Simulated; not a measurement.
# In$_{2}$O$_{3}$: geometry relaxation (part 1 of 3)

System: In$_{2}$O$_{3}$ (40 atoms in the cell).
Method: DFT PBE, scalar-relativistic, plane waves, PAW, no spin polarisation.

The structure derives from a Materials Project entry. It belongs to a series of runs on one base structure; here: the perfect supercell shaken and relaxed.

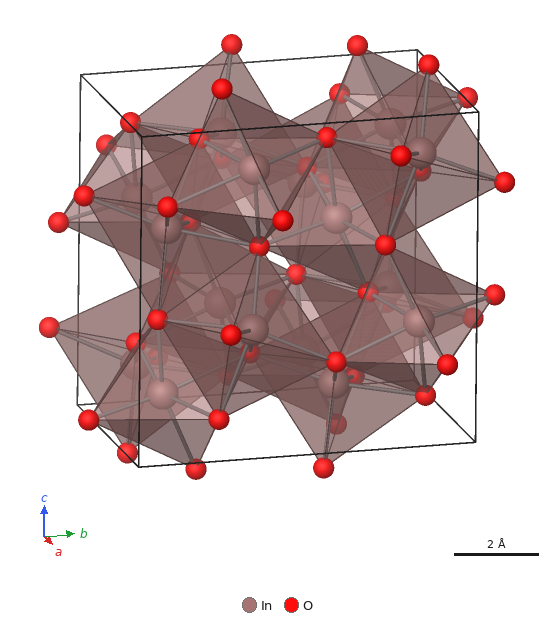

*The input geometry (polyhedral view of the cell of the calculation, set on other vectors, seen slightly off an axis; polyhedra are completed across the faces of the cell). An atom can appear more than once, as a periodic image.*

Input:
```yaml
crystal:
  lattice:
    - [-5.5752347576, -3.2188632881, 4.9190318982]
    - [5.5752347576, -3.2188632881, 4.9190318982]
    - [0.0, 6.4377265762, 4.9190318982]
  atoms:
    - { symbol: In, position: [0.6457197236, 0.6366650784, 0.6491177885] }
    - { symbol: In, position: [0.144849256, 0.1450154396, 0.6511139167] }
    - { symbol: In, position: [0.1443473982, 0.6405975365, 0.1453832849] }
    - { symbol: In, position: [0.6382650824, 0.1475790157, 0.1523866331] }
    - { symbol: In, position: [0.8546123478, 0.8478269298, 0.8589273492] }
    - { symbol: In, position: [0.3561221596, 0.3580521959, 0.8610758576] }
    - { symbol: In, position: [0.359606512, 0.863410531, 0.3481835646] }
    - { symbol: In, position: [0.8575583202, 0.3577914821, 0.3546731145] }
    - { symbol: In, position: [0.3534720208, 0.3588484466, 0.3614117135] }
    - { symbol: In, position: [0.8561934018, 0.8549595997, 0.3567501682] }
    - { symbol: In, position: [0.8662828463, 0.350578678, 0.8536123261] }
    - { symbol: In, position: [0.3553902495, 0.853556526, 0.8573601853] }
    - { symbol: In, position: [0.1442187137, 0.1473172165, 0.1405014037] }
    - { symbol: In, position: [0.6461358132, 0.6451752645, 0.1374550422] }
    - { symbol: In, position: [0.6378466711, 0.1454944152, 0.6386090815] }
    - { symbol: In, position: [0.144265505, 0.6361827806, 0.6376946885] }
    - { symbol: O, position: [0.6011292334, 0.2546342421, 0.4094278457] }
    - { symbol: O, position: [0.1063135708, 0.7543874028, 0.3929070483] }
    - { symbol: O, position: [0.1018806817, 0.2601807665, 0.8987573164] }
    - { symbol: O, position: [0.598711994, 0.7451732651, 0.8913487542] }
    - { symbol: O, position: [0.2510095009, 0.3907887915, 0.6001811556] }
    - { symbol: O, position: [0.7481550686, 0.8975045452, 0.60010639] }
    - { symbol: O, position: [0.7565560147, 0.3965871591, 0.0990238142] }
    - { symbol: O, position: [0.2476828669, 0.9017189675, 0.0957920482] }
    - { symbol: O, position: [0.3970530121, 0.6040169481, 0.2509243606] }
    - { symbol: O, position: [0.9006017024, 0.1105369032, 0.2409757323] }
    - { symbol: O, position: [0.899041657, 0.606884523, 0.7456952535] }
    - { symbol: O, position: [0.3946612212, 0.1129893361, 0.7479363006] }
    - { symbol: O, position: [0.3990758859, 0.7514356765, 0.6027092306] }
    - { symbol: O, position: [0.9016620812, 0.2477185834, 0.6073434607] }
    - { symbol: O, position: [0.8969409066, 0.7444628217, 0.1045490815] }
    - { symbol: O, position: [0.403164335, 0.2559603275, 0.0952672033] }
    - { symbol: O, position: [0.6009890457, 0.387450895, 0.7569576406] }
    - { symbol: O, position: [0.1021023476, 0.9096727778, 0.7404813266] }
    - { symbol: O, position: [0.0992431013, 0.3835399505, 0.2434387834] }
    - { symbol: O, position: [0.6003319735, 0.8829443508, 0.261941686] }
    - { symbol: O, position: [0.7426847496, 0.6003128918, 0.3889331875] }
    - { symbol: O, position: [0.2569978717, 0.0861249659, 0.3989632271] }
    - { symbol: O, position: [0.2528106187, 0.5948069334, 0.8919070423] }
    - { symbol: O, position: [0.7434728567, 0.1067092612, 0.8945005574] }
basis:
  ecutwfc: 420
  xc_grid: 2
kpoints:
  mp_grid: { grid: [2, 2, 2], shift: [0.5, 0.5, 0.5] }
hamiltonian:
  xc: pbe
scf:
  occupations: { method: gaussian, width: 0.02 }
output:
  forces: true
  stress: false
  eigenvalues: true
relax:
  adjacent_minimum: "off"
  f_tol: 0.03
  max_steps: 25
```

Hardware: 8 threads of Arm Neoverse V1, 24 GiB of memory available, shared host.

Launch command:
```bash
dft run input.yaml --threads 8 --pin off --max-ram 16384MiB --backend cpu --events-out ev --progress --plain --runs-dir out
```

What the program printed:
```
Engine: dft, aarch64-unknown-linux-gnu
Pseudopotentials: kind: paw
Pseudopotential: In, paw, valence charge 13, recommended cutoff 420 eV (normal), In.paw
Pseudopotential: O, paw, valence charge 6, recommended cutoff 420 eV (normal), O.paw
Functional definition: PBE
  parameter kappa = 0.804
  parameter beta = 0.06672455060314922
  exchange = pbe_x(kappa = kappa, mu = beta*pi^2/3)
  correlation = pbe_c(beta = beta)
Crystal: 40 atoms, lattice volume = 529.659 Å³
Basis set: ecut = 420 eV, 10397 PW (Γ), exchange–correlation on 120×120×120 points (8 copies of the dense FFT grid, shifted against one another)
Bands: 216, of which v1, the nominal top of the filled ones, is band 176 counted from 1 (175 counted from 0)
Symmetry: 1 space group operations
Space group: P1 (ITA 1), of the structure as read, at distance tolerance 8.1e-5 Å
k-points: 4 of 8 (time reversal used)
Non-local potential: In, projectors of the file, l = 0: 2, l = 1: 2, l = 2: 2, l = 3: 2
Non-local potential: O, projectors of the file, l = 0: 2, l = 1: 2, l = 2: 1
PAW form: soft (Blöchl's): semilocal exchange-correlation on the pseudo side does not see the compensation charge
PAW one-centre angular grid: In, 590 points (default); XC on 64 Gauss nodes
PAW one-centre angular grid: O, 110 points (default); XC on 64 Gauss nodes
Initial density: superposition of atomic densities (neutral atoms: chi_scale 0, normalization atom), corrected by the library's trained network
Initial wavefunctions: pseudopotential atomic-orbital guess
Functional: x = pbe(κ = 0.804, μ = 0.2195149727645171), c = pbe(β = 0.06672455060314922)
SCF iter   1: F=—  HF=-103184.325381 eV  |F-HF|=—  |Δ(HF+E_count)|=         —  Δρ=1.18e-3  dr2=3.97e-3  ethr=1.77e-3  ⟨swp⟩=6.0  Hψ=3315  notcnv=0  defer=11
preconditioner: auto → Resta (q_TF=auto, 2.549 Å⁻¹)  ε∞=4.6  [insulator: Δε(μ)=2.240 eV  Ē_g=15.978 eV  σ=0.020 eV  W_gap=1.00  n_scr=152 (ndim 8)  ℏωp=30.3 eV  f_vac=0.026  D(μ)=0.00/eV (n_scr^D=0)  ε∞_Penn≈4.6]
SCF iter   2: F=—  HF=-103184.327820 eV  |F-HF|=—  |Δ(HF+E_count)|=   2.44e-3  Δρ=5.94e-4  dr2=7.22e-4  ethr=1.13e-6  ⟨swp⟩=2.0  Hψ=1701  notcnv=0  defer=129
SCF iter   3: F=—  HF=-103184.329021 eV  |F-HF|=—  |Δ(HF+E_count)|=   1.20e-3  Δρ=2.68e-4  dr2=2.18e-4  ethr=2.05e-7  ⟨swp⟩=2.0  Hψ=1008  notcnv=0  defer=129
SCF iter   4: F=—  HF=-103184.329331 eV  |F-HF|=—  |Δ(HF+E_count)|=   3.10e-4  Δρ=9.05e-5  dr2=4.01e-5  ethr=6.19e-8  ⟨swp⟩=2.0  Hψ=1336  notcnv=0  defer=129
iter 5 did not close the SCF: its close was put off for the readings that it lacked (scf_convergence_deferred on its scf_iter line)
SCF iter   5: F=-103184.329330 eV  HF=-103184.329328 eV  |F-HF|=1.54e-6  |Δ(HF+E_count)|=   2.77e-6  Δρ=3.48e-5  dr2=6.07e-6  ethr=1.14e-8  ⟨swp⟩=2.0  Hψ=1336  notcnv=0  defer=129
SCF iter   6: F=-103184.329331 eV  HF=-103184.329331 eV  |F-HF|=1.15e-7  |Δ(HF+E_count)|=   3.16e-6  Δρ=1.41e-5  dr2=1.07e-6  ethr=1.72e-9  ⟨swp⟩=9.0  Hψ=3752  notcnv=0
SCF 1 converged in 6 iterations: F = -103184.329331 eV  dr2 = 1.07e-6
  greatest PAW one-centre occupation: 0.990 electrons in one spin orbital (limit 2), on the In atom at site 1 (counted from 0), in its partial waves of l = 2
relax step   1: F+E_penalty+E_count = -103184.32933114 eV  Δ(F+E_penalty+E_count) = +0.000e0 eV  max|allowed force component| = 2.008e0 eV/Å  Δτ_max = 0.0000 Å  (6 SCF iters, dr2 threshold 2.25e-5 eV, accepted)
Initial density: handed on by an earlier stage of this run
Initial wavefunctions: those handed on with the density
iter 1 solved again at ethr=1.96e-4 eV; its pass at ethr=3.10e-3 eV (dr2=6.90e-1 eV) is discarded
SCF iter   1: F=—  HF=-103185.729798 eV  |F-HF|=—  |Δ(HF+E_count)|=         —  Δρ=1.55e-2  dr2=6.88e-1  ethr=1.96e-4  ⟨swp⟩=1.0  Hψ=3282  notcnv=0  defer=144
preconditioner: auto → Resta (q_TF=auto, 2.549 Å⁻¹)  ε∞=4.6  [insulator: Δε(μ)=2.362 eV  Ē_g=16.017 eV  σ=0.020 eV  W_gap=1.00  n_scr=152 (ndim 8)  ℏωp=30.3 eV  f_vac=0.025  D(μ)=0.00/eV (n_scr^D=0)  ε∞_Penn≈4.6]
SCF iter   2: F=—  HF=-103185.521500 eV  |F-HF|=—  |Δ(HF+E_count)|=   2.08e-1  Δρ=6.69e-3  dr2=1.17e-1  ethr=1.95e-4  ⟨swp⟩=2.0  Hψ=1344  notcnv=0  defer=144
SCF iter   3: F=—  HF=-103185.498062 eV  |F-HF|=—  |Δ(HF+E_count)|=   2.34e-2  Δρ=2.63e-3  dr2=3.10e-2  ethr=3.33e-5  ⟨swp⟩=2.0  Hψ=1358  notcnv=0  defer=144
SCF iter   4: F=—  HF=-103185.494404 eV  |F-HF|=—  |Δ(HF+E_count)|=   3.66e-3  Δρ=8.38e-4  dr2=5.33e-3  ethr=8.81e-6  ⟨swp⟩=2.0  Hψ=1343  notcnv=0  defer=144
SCF iter   5: F=—  HF=-103185.494064 eV  |F-HF|=—  |Δ(HF+E_count)|=   3.40e-4  Δρ=3.38e-4  dr2=7.90e-4  ethr=1.52e-6  ⟨swp⟩=2.0  Hψ=1008  notcnv=0  defer=144
SCF iter   6: F=—  HF=-103185.494010 eV  |F-HF|=—  |Δ(HF+E_count)|=   5.38e-5  Δρ=1.75e-4  dr2=1.58e-4  ethr=2.24e-7  ⟨swp⟩=2.0  Hψ=1366  notcnv=0  defer=144
SCF iter   7: F=-103185.494019 eV  HF=-103185.494014 eV  |F-HF|=4.93e-6  |Δ(HF+E_count)|=   4.48e-6  Δρ=4.55e-5  dr2=1.15e-5  ethr=2.84e-8  ⟨swp⟩=9.5  Hψ=4558  notcnv=0
SCF 2 converged in 7 iterations: F = -103185.494019 eV  dr2 = 1.15e-5
  greatest PAW one-centre occupation: 0.990 electrons in one spin orbital (limit 2), on the In atom at site 4 (counted from 0), in its partial waves of l = 2
relax step   2: F+E_penalty+E_count = -103185.49401930 eV  Δ(F+E_penalty+E_count) = -1.165e0 eV  max|allowed force component| = 7.209e-1 eV/Å  Δτ_max = 0.1736 Å  (7 SCF iters, dr2 threshold 1.00e-4 eV, accepted)
SCF iter   1: F=—  HF=-103185.948928 eV  |F-HF|=—  |Δ(HF+E_count)|=         —  Δρ=9.32e-3  dr2=2.66e-1  ethr=5.26e-4  ⟨swp⟩=4.0  Hψ=1938  notcnv=0  defer=144
preconditioner: auto → Resta (q_TF=auto, 2.549 Å⁻¹)  ε∞=4.6  [insulator: Δε(μ)=2.384 eV  Ē_g=16.022 eV  σ=0.020 eV  W_gap=1.00  n_scr=152 (ndim 8)  ℏωp=30.3 eV  f_vac=0.024  D(μ)=0.00/eV (n_scr^D=0)  ε∞_Penn≈4.6]
SCF iter   2: F=—  HF=-103185.859210 eV  |F-HF|=—  |Δ(HF+E_count)|=   8.97e-2  Δρ=3.82e-3  dr2=3.91e-2  ethr=7.56e-5  ⟨swp⟩=2.0  Hψ=1620  notcnv=0  defer=144
SCF iter   3: F=—  HF=-103185.850374 eV  |F-HF|=—  |Δ(HF+E_count)|=   8.84e-3  Δρ=1.09e-3  dr2=5.14e-3  ethr=1.11e-5  ⟨swp⟩=2.0  Hψ=1344  notcnv=0  defer=144
SCF iter   4: F=—  HF=-103185.850680 eV  |F-HF|=—  |Δ(HF+E_count)|=   3.06e-4  Δρ=5.83e-4  dr2=1.81e-3  ethr=1.46e-6  ⟨swp⟩=2.0  Hψ=1427  notcnv=0  defer=144
SCF iter   5: F=—  HF=-103185.850550 eV  |F-HF|=—  |Δ(HF+E_count)|=   1.30e-4  Δρ=2.42e-4  dr2=3.45e-4  ethr=5.15e-7  ⟨swp⟩=2.0  Hψ=911  notcnv=0  defer=144
SCF iter   6: F=—  HF=-103185.850533 eV  |F-HF|=—  |Δ(HF+E_count)|=   1.79e-5  Δρ=1.04e-4  dr2=5.81e-5  ethr=9.80e-8  ⟨swp⟩=2.0  Hψ=1008  notcnv=0  defer=144
SCF iter   7: F=-103185.850529 eV  HF=-103185.850528 eV  |F-HF|=1.77e-6  |Δ(HF+E_count)|=   4.90e-6  Δρ=2.12e-5  dr2=2.69e-6  ethr=9.23e-9  ⟨swp⟩=11.5  Hψ=3670  notcnv=0
SCF 3 converged in 7 iterations: F = -103185.850529 eV  dr2 = 2.69e-6
  greatest PAW one-centre occupation: 0.989 electrons in one spin orbital (limit 2), on the In atom at site 2 (counted from 0), in its partial waves of l = 2
relax step   3: F+E_penalty+E_count = -103185.85052937 eV  Δ(F+E_penalty+E_count) = -3.565e-1 eV  max|allowed force component| = 1.949e-2 eV/Å  Δτ_max = 0.0784 Å  (7 SCF iters, dr2 threshold 3.25e-5 eV, accepted)
iter 1 solved again at ethr=7.62e-10 eV; its pass at ethr=3.10e-3 eV (dr2=2.68e-6 eV) is discarded
SCF iter   1: F=—  HF=-103185.850853 eV  |F-HF|=—  |Δ(HF+E_count)|=         —  Δρ=2.11e-5  dr2=2.68e-6  ethr=7.62e-10  ⟨swp⟩=1.0  Hψ=2024  notcnv=0
preconditioner: auto → Resta (q_TF=auto, 2.549 Å⁻¹)  ε∞=4.6  [insulator: Δε(μ)=2.386 eV  Ē_g=16.009 eV  σ=0.020 eV  W_gap=1.00  n_scr=152 (ndim 8)  ℏωp=30.3 eV  f_vac=0.024  D(μ)=0.00/eV (n_scr^D=0)  ε∞_Penn≈4.6]
SCF iter   2: F=—  HF=-103185.850529 eV  |F-HF|=—  |Δ(HF+E_count)|=   3.25e-4  Δρ=1.32e-5  dr2=1.23e-6  ethr=7.61e-10  ⟨swp⟩=2.0  Hψ=909  notcnv=0
SCF iter   3: F=—  HF=-103185.850530 eV  |F-HF|=—  |Δ(HF+E_count)|=   1.15e-6  Δρ=1.09e-5  dr2=6.14e-7  ethr=3.49e-10  ⟨swp⟩=2.0  Hψ=1393  notcnv=0
SCF iter   4: F=-103185.850530 eV  HF=-103185.850530 eV  |F-HF|=5.18e-9  |Δ(HF+E_count)|=   4.31e-8  Δρ=2.28e-6  dr2=3.32e-8  ethr=2.84e-11  ⟨swp⟩=3.0  Hψ=3405  notcnv=0
SCF 4 converged in 4 iterations: F = -103185.850530 eV  dr2 = 3.32e-8
relax step   4: F+E_penalty+E_count = -103185.85053000 eV  Δ(F+E_penalty+E_count) = -6.318e-7 eV  max|allowed force component| = 1.948e-2 eV/Å  Δτ_max = 0.0000 Å  (4 SCF iters, accepted)
```

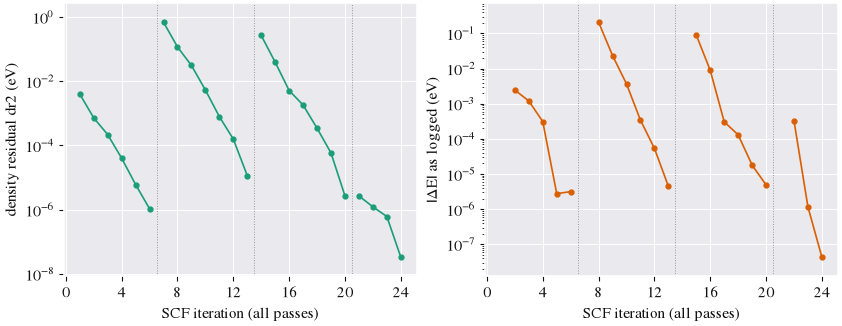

*Convergence of the self-consistent field: density residual dr2 and size of the energy change against the SCF iteration. The dotted lines part the SCF passes of the relaxation: geometry steps, rejected trials and re-solves on a re-selected basis.*

The passes take 6, 7, 7 and 4 iterations.

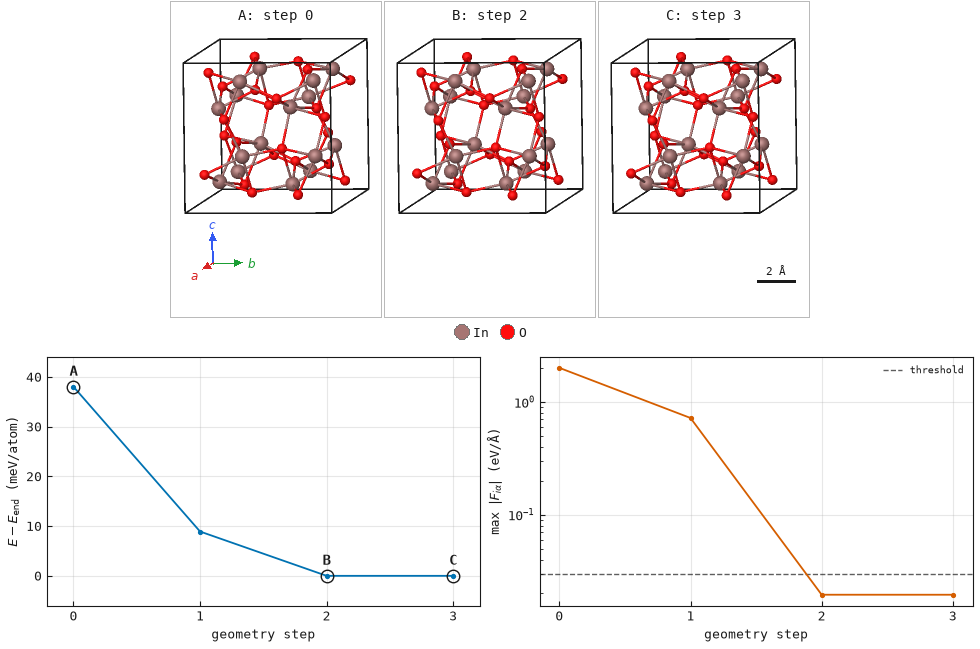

*Frames of the relaxation (ball-and-stick view of the cell of the calculation, seen slightly off an axis) above the curves, on which the letters mark them (the first geometry is step 0 here and step 1 in the log).*

Run time: the PBE relaxation behind this (40 atoms in its input) needed 69 s (wall time) on 8 threads of Arm Neoverse V1. The machine was shared, and the program was a development build.
